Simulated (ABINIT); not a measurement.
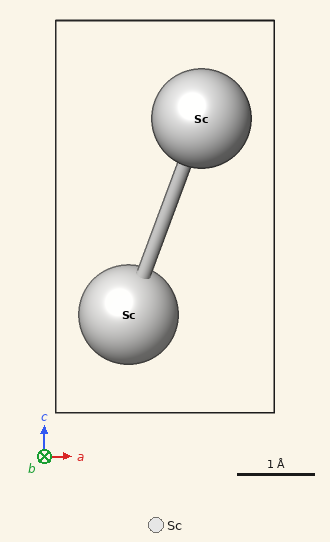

**Figure 1.** The input geometry (ball-and-stick view of the cell of the calculation, along the b axis).

Sc: positron calculation (part 1 of 2)

The run: positron calculation of Sc (P6₃/mmc, 2 atoms in the cell). Method and program: Kohn-Sham DFT of a periodic cell, PBE, JTH PAW PBE v2.0, no spin polarisation (ABINIT 10.8.3).

The structure derives from an entry of the Crystallography Open Database.

**Log**
```
.Version 10.8.3 of ABINIT
 DATASET    1 : space group P6_3/m m c (#194); Bravais hP (primitive hexag.)
================================================================================
 Values of the parameters that define the memory need for DATASET  1.
     intxc =       0    ionmov =       0      iscf =      17    lmnmax =      18
     lnmax =       6     mgfft =      36  mpssoang =       3    mqgrid =    3001
     natom =       2  nloc_mem =       2    nspden =       1   nspinor =       1
    nsppol =       1      nsym =      24    n1xccc =       1    ntypat =       1
    occopt =       6   xclevel =       2
       mpw =         941          nfft =       20736          nkpt =          21
 PAW method is used; the additional fine FFT grid is defined by:
   mgfftf=        50    nfftf =     51200
================================================================================
================================================================================

 DATASET    2 : space group P6_3/m m c (#194); Bravais hP (primitive hexag.)
================================================================================
 Values of the parameters that define the memory need for DATASET  2.
     intxc =       0    ionmov =       0      iscf =      17    lmnmax =      18
     lnmax =       6     mgfft =      36  mpssoang =       3    mqgrid =    3001
     natom =       2  nloc_mem =       2    nspden =       1   nspinor =       1
    nsppol =       1      nsym =      24    n1xccc =       1    ntypat =       1
    occopt =       2   xclevel =       2
       mpw =         477          nfft =       20736          nkpt =           1
 PAW method is used; the additional fine FFT grid is defined by:
   mgfftf=        50    nfftf =     51200
================================================================================
================================================================================

--------------------------------------------------------------------------------
------------- Echo of variables that govern the present computation ------------
--------------------------------------------------------------------------------
 -outvars: echo values of preprocessed input variables --------
            acell      6.2728047271E+00  6.2728047409E+00  9.7346453208E+00 Bohr
              amu      4.49559100E+01
          chkprim           0
      chksymtnons           0
             ecut      1.50000000E+01 Hartree
           ecutsm      5.00000000E-01 Hartree
           getden1          0
           getden2          1
              ixc          11
      ixcpositron1          1
      ixcpositron2         31
           jdtset        1    2
           kptopt1          1
           kptopt2          0
         kptrlatt        6    0    0      0    6    0      0    0    4
          kptrlen1     3.76368284E+01
          kptrlen2     3.00000000E+01
            natom           2
            nband1         15
            nband2          1
           ndtset           2
            ngfft          24      24      36
          ngfftdg          32      32      50
             nkpt1         21
             nkpt2          1
            nstep          80
             nsym          24
           ntypat           1
           occopt1          6
           occopt2          2
        optforces1          2
        optforces2          0
        optstress1          1
        optstress2          0
        pawecutdg      3.00000000E+01 Hartree
         positron1          0
         positron2          1
           prtden1          1
           prtden2          0
        prtebands           0
           prteig           0
            prtwf           0
            rprim      1.0000000000E+00  0.0000000000E+00  0.0000000000E+00
                      -5.0000000040E-01  8.6602540360E-01  0.0000000000E+00
                       0.0000000000E+00  0.0000000000E+00  1.0000000000E+00
           shiftk1     0.00000000E+00  0.00000000E+00  0.00000000E+00
           shiftk2     5.00000000E-01  5.00000000E-01  5.00000000E-01
          spgroup         194
           toldfe1     0.00000000E+00 Hartree
           toldfe2     1.00000000E-09 Hartree
           tolsym      1.00000000E-06
           tolvrs1     1.00000000E-10
           tolvrs2     0.00000000E+00
           tsmear1     4.99790782E-03 Hartree
           tsmear2     1.00000000E-02 Hartree
            typat      1  1
           useylm           1
           xangst      1.6597126522E+00  9.5823554940E-01  3.8635143424E+00
                      -3.3193956653E-09  1.9164710988E+00  1.2878381141E+00
            xcart      3.1364023604E+00  1.8108027525E+00  7.3009839906E+00
                      -6.2727487110E-09  3.6216055050E+00  2.4336613302E+00
             xred      6.6666666667E-01  3.3333333333E-01  7.5000000000E-01
                       3.3333333333E-01  6.6666666667E-01  2.5000000000E-01
            znucl       21.00000

================================================================================

 chkinp: Checking input parameters for consistency, jdtset=   1.

 chkinp: Checking input parameters for consistency, jdtset=   2.

================================================================================
== DATASET  1 ==================================================================

--- !DatasetInfo
iteration_state: {dtset: 1, }
dimensions: {natom: 2, nkpt: 21, mband: 15, nsppol: 1, nspinor: 1, nspden: 1, mpw: 941, }
cutoff_energies: {ecut:  15.0, pawecutdg:  30.0, }
electrons: {nelect:   2.20000000E+01, charge:   0.00000000E+00, occopt:   6.00000000E+00, tsmear:   4.99790782E-03, }
meta: {optdriver: 0, ionmov: 0, optcell: 0, iscf: 17, paral_kgb: 0, }
...

 Exchange-correlation functional for the present dataset will be:
  GGA: Perdew-Burke-Ernzerhof functional - ixc=11
  J.P.Perdew, K.Burke, M.Ernzerhof, PRL 77, 3865 (1996)

 Real(R)+Recip(G) space primitive vectors, cartesian coordinates (Bohr,Bohr^-1):
 R(1)=  6.2728047  0.0000000  0.0000000  G(1)=  0.1594183  0.0920402  0.0000000
 R(2)= -3.1364024  5.4324083  0.0000000  G(2)=  0.0000000  0.1840804  0.0000000
 R(3)=  0.0000000  0.0000000  9.7346453  G(3)=  0.0000000  0.0000000  0.1027259
 Unit cell volume ucvol=  3.3172202E+02 bohr^3
 Angles (23,13,12)=  9.00000000E+01  9.00000000E+01  1.20000000E+02 degrees

 Coarse grid specifications (used for wave-functions):

 getcut: wavevector=  0.0000  0.0000  0.0000  ngfft=  24  24  36
         ecut(hartree)=     15.000   => boxcut(ratio)=   2.12115

 Fine grid specifications (used for densities):

 getcut: wavevector=  0.0000  0.0000  0.0000  ngfft=  32  32  50
         ecut(hartree)=     30.000   => boxcut(ratio)=   2.06901

--- Pseudopotential description ------------------------------------------------
- pspini: atom type   1  psp file is ./Sc.GGA_PBE-JTH.xml
 Pseudopotential format is: paw10
 basis_size (lnmax)=  6 (lmn_size= 18), orbitals=   0   0   1   1   2   2
 Spheres core radius: rc_sph= 2.41050872
 Shapefunction is BESSEL type: shapef(r,l)=aa(1,l)*jl(q(1,l)*r)+aa(2,l)*jl(q(2,l)*r)
 Radius for shape functions =  2.10063212
 Compensation charge density is not taken into account in XC energy/potential

   6.90162089E+02                                ecore*ucvol(ha*bohr**3)
--------------------------------------------------------------------------------

================================================================================

--- !BeginCycle
iteration_state: {dtset: 1, }
solver: {iscf: 17, nstep: 80, nline: 4, wfoptalg: 10, }
tolerances: {tolvrs: 1.00E-10, }
...

     iter   Etot(hartree)      deltaE(h)  residm     nres2
 ETOT  1  -93.459342047897    -9.346E+01 1.464E+00 3.297E+00
 ETOT  2  -94.048208183483    -5.889E-01 1.831E-01 8.503E-01
 ETOT  3  -94.049597436734    -1.389E-03 4.687E-02 3.999E-01
 ETOT  4  -94.049328780612     2.687E-04 1.067E-02 3.535E-03
 ETOT  5  -94.049341865723    -1.309E-05 1.638E-03 5.618E-03
 ETOT  6  -94.049339774285     2.091E-06 3.224E-03 1.913E-03
 ETOT  7  -94.049337637791     2.136E-06 3.743E-04 9.890E-05
 ETOT  8  -94.049337591286     4.650E-08 9.014E-04 1.362E-05
 ETOT  9  -94.049337586483     4.804E-09 2.132E-04 3.122E-07
 ETOT 10  -94.049337586475     8.043E-12 3.392E-04 3.761E-08
 ETOT 11  -94.049337586586    -1.112E-10 1.161E-04 1.021E-09
 ETOT 12  -94.049337586611    -2.477E-11 1.357E-04 1.424E-09
 ETOT 13  -94.049337586612    -1.833E-12 6.131E-05 1.511E-11

 At SCF step   13       nres2   =  1.51E-11 < tolvrs=  1.00E-10 =>converged.

 Cartesian components of stress tensor (hartree/bohr^3)
  sigma(1 1)= -7.61347916E-06  sigma(3 2)=  0.00000000E+00
  sigma(2 2)= -7.61350405E-06  sigma(3 1)=  0.00000000E+00
  sigma(3 3)=  2.37477565E-05  sigma(2 1)=  1.08500468E-11

--- !ResultsGS
iteration_state: {dtset: 1, }
comment   : Summary of ground state results
lattice_vectors:
- [  6.2728047,   0.0000000,   0.0000000, ]
- [ -3.1364024,   5.4324083,   0.0000000, ]
- [  0.0000000,   0.0000000,   9.7346453, ]
lattice_lengths: [   6.27280,    6.27280,    9.73465, ]
lattice_angles: [ 90.000,  90.000, 120.000, ] # degrees, (23, 13, 12)
lattice_volume:   3.3172202E+02
convergence: {deltae: -1.833E-12, res2:  1.511E-11, residm:  6.131E-05, diffor: null, }
etotal    :  -9.40493376E+01
entropy   :   0.00000000E+00
fermie    :   2.42459987E-01
cartesian_stress_tensor: # hartree/bohr^3
- [ -7.61347916E-06,   1.08500468E-11,   0.00000000E+00, ]
- [  1.08500468E-11,  -7.61350405E-06,   0.00000000E+00, ]
- [  0.00000000E+00,   0.00000000E+00,   2.37477565E-05, ]
pressure_GPa:  -8.3563E-02
xred      :
- [  6.6667E-01,   3.3333E-01,   7.5000E-01, Sc]
- [  3.3333E-01,   6.6667E-01,   2.5000E-01, Sc]
cartesian_forces: # hartree/bohr
- [ -2.06043351E-27,  -5.94795920E-27,  -0.00000000E+00, ]
- [  2.06043351E-27,   5.94795920E-27,  -0.00000000E+00, ]
force_length_stats: {min:   6.29472835E-27, max:   6.29472835E-27, mean:   6.29472835E-27, }
...

 Integrated electronic density in atomic spheres:
 ------------------------------------------------
 Atom  Sphere_radius  Integrated_density
    1        2.41051          9.11017081
    2        2.41051          9.11017081

================================================================================

 ----iterations are completed or convergence reached----

 Mean square residual over all n,k,spin=   43.165E-08; max=  61.309E-06
 reduced coordinates (array xred) for    2 atoms
       0.666666666667      0.333333333333      0.750000000000
       0.333333333333      0.666666666667      0.250000000000
 rms dE/dt=  2.3067E-26; max dE/dt=  4.3082E-26; dE/dt below (all hartree)
    1       0.000000000000      0.000000000000      0.000000000000
    2       0.000000000000     -0.000000000000      0.000000000000

 cartesian coordinates (angstrom) at end:
    1      1.65971265222730     0.95823554940310     3.86351434237211
    2     -0.00000000331940     1.91647109880620     1.28783811412404

 cartesian forces (hartree/bohr) at end:
    1     -0.00000000000000    -0.00000000000000    -0.00000000000000
    2      0.00000000000000     0.00000000000000    -0.00000000000000
 frms,max,avg= 3.6342631E-27 5.9479592E-27   0.000E+00  0.000E+00  0.000E+00 h/b
```

Launch command: `abinit run.abi > log 2>&1`.
